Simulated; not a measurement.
# LiCl: states at the band edges and the Seebeck coefficient

LiCl (space group P6₃mc, No. 186), a = 3.800 Å and c = 6.038 Å. The bands were computed in Quantum ESPRESSO with LDA on 18 × 18 × 10 k-points. The Boltzmann equation is solved for rigid bands with a constant relaxation time τ. The cell was relaxed with the same functional.

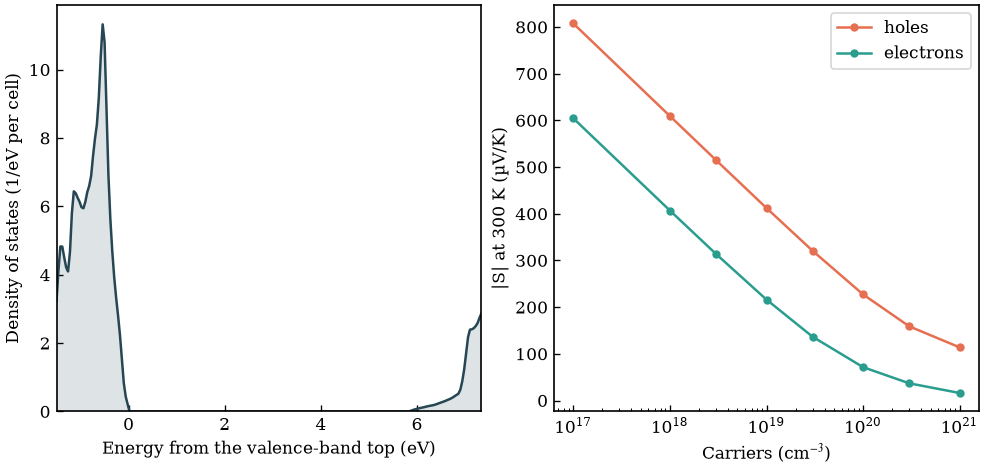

The computed gap is 5.86 eV; gaps from LDA are as a rule too small. Within 0.3 eV of the edges of the gap the cell has 0.53 states below and 0.024 above, both spins counted. Where an edge holds more states, the same number of carriers leaves the Fermi level further out of the band, so |S| is larger for holes: 227 against 71 µV/K for electrons at 10²⁰ cm⁻³. A crystal with so wide a gap can hardly be doped like this; the curves show what its bands alone would give. This is not the usual form of LiCl, which has the space group Fm3̄m.

Wall times in the study that this comes from, which may hold more runs than are used here (Quantum ESPRESSO's pw.x, LDA, LiCl, 4 atoms, cutoff 96 Ry), all on 4 MPI ranks of Arm Neoverse N1, shared host:

| run | k-mesh | dense mesh | runs | wall time |
| --- | --- | --- | --- | --- |
| SCF | 6×6×4 | – | 2 | 17 to 22 s each |
| cell relaxation | 6×6×4 | – | 1 | 4 min |
| states at fixed density | 18×18×10 | 18×18×10 | 1 | 2.9 min |
| bands at fixed density | – | – | 2 | 61 to 74 s each |

Each time is that of one step. Some steps read the files of earlier runs, which need not all be listed here.

[This study's Quantum ESPRESSO runs used version 7.5.]
